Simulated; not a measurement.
Consider GdCuSeO, space group P4/nmm.

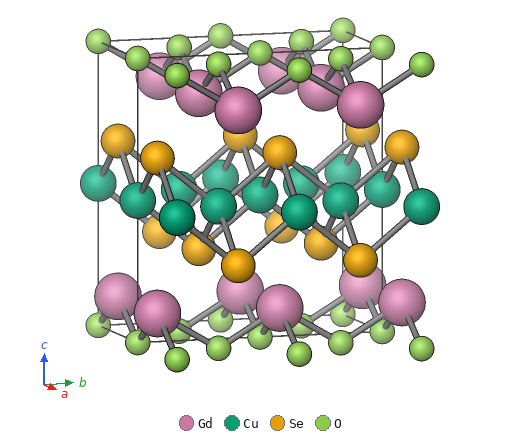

The structure (gadolinium pink, copper teal, selenium orange, oxygen green). 2×1×1 cells are drawn. Some periodic images of atoms are drawn too.

The structure is tetragonal, space group P4/nmm (No. 129). The conventional cell has a = 3.936 Å, b = 3.936 Å, c = 8.789 Å, α = 90.00°, β = 90.00°, γ = 90.00°. Gd has 4 O at 2.29 Å and 4 Se at 3.24 Å nearest. Nearest to Cu lie 4 Se at 2.52 Å and 4 Cu at 2.78 Å. Nearest to Se lie 4 Cu at 2.52 Å and 4 Gd at 3.24 Å. Nearest to O lie 4 Gd at 2.29 Å. Farther neighbours and most contacts between anions are not listed.

```
Gd Cu Se O
1.0
     3.93607    0.00000    0.00000
     0.00000    7.87213    0.00000
     0.00000    0.00000    8.78866
Gd Cu Se O
4 4 4 4
Direct
  0.00000 0.25000 0.86773
  0.00000 0.75000 0.86773
  0.50000 0.00000 0.13227
  0.50000 0.50000 0.13227
  0.00000 0.00000 0.50000
  0.00000 0.50000 0.50000
  0.50000 0.25000 0.50000
  0.50000 0.75000 0.50000
  0.00000 0.25000 0.32052
  0.00000 0.75000 0.32052
  0.50000 0.00000 0.67948
  0.50000 0.50000 0.67948
  0.50000 0.25000 0.00000
  0.50000 0.75000 0.00000
  0.00000 0.00000 0.00000
  0.00000 0.50000 0.00000
```

Computed with an electronic-structure code: PBEsol with U = 6 eV on Gd f and U = 6 eV on Cu d; plane-wave spin-polarised DFT, collinear, default PAW files, self-consistent single point. Run with cutoff 420 eV, 6×3×4 k-mesh, Fermi-Dirac occupations, smearing width 0.1 eV, search for lower states off, initial order antiferro q=(0,1/2,0) +-+-+--+, supercell matrix ([1, 0, 0], [0, 2, 0], [0, 0, 1]), start orbitals matrices of the lowest run so far, PAW set soft 2, starting moments on Cu and Gd, summing to 0 μB. Functional: PBEsol with U = 6 eV on Gd f and U = 6 eV on Cu d. The cell is a computed entry of a database, at its computed volume; whether it is the phase that this substance takes at low temperature was not checked, so the results belong to this structure alone. The program's own search for lower states was off in the run that this rests on. The 4f shell is half filled, so it carries no orbital moment to first order.

**Question.** Give the site moment at this level of theory.

By Hund's rule a half-filled 4f shell holds seven parallel spins, so Gd carries about 7 μB. Opposed moments of equal size cancel, so the cell has no net moment. Symmetry leaves 4 kinds of site among the 16 atoms, and equivalent atoms carry values of equal size. Of the site moment by atom, the largest in size is 6.85 μB, on Gd1.

Site moment by atom:

| atom | site moment (μB) |
| --- | --- |
| Gd1 | 6.85 |
| Gd2 | -6.85 |
| Gd3 | 6.85 |
| Gd4 | -6.85 |
| Cu5 | 0.00 |
| Cu6 | 0.00 |
| Cu7 | 0.00 |
| Cu8 | 0.00 |
| Se9 | 0.00 |
| Se10 | 0.00 |
| Se11 | 0.00 |
| Se12 | 0.00 |
| O13 | -0.02 |
| O14 | 0.02 |
| O15 | -0.02 |
| O16 | 0.02 |

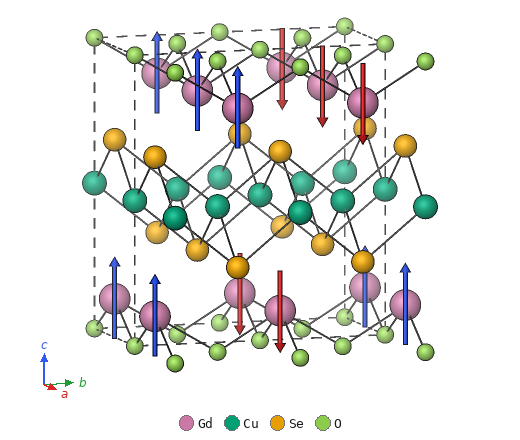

Site moment as arrows, the longest 6.85 μB. Up and down stand for the sign. Arrows give size and sign along the axis of quantisation, drawn up and down the page. The two directions have two colours. 2×1×1 cells are drawn.

Cost of the run (SCF, PBEsol+U, spin-polarised, GdCuSeO, 16 atoms, k-mesh 6×3×4, cutoff 420 eV): 41 s of wall time on 4 threads of Intel Xeon Platinum 8581C at 2.10GHz (Emerald Rapids), shared host.

[Logs and program files are shortened in this print: banners, set-up blocks, solver, clock and traceback lines can be left out without a mark of their own.]

[Logs are printed without paths, hosts, clocks, repeated set-up lines and the standing remarks that a program may print on its own settings, such as how far it seeks lower states.]

[Hosts, paths, dates, database ids (printed as entryN), source tags and the programs' standing remarks are cut or masked in the printed files.]

[Where a cell is said to come from a database of computed structures, the database is the Materials Project.]
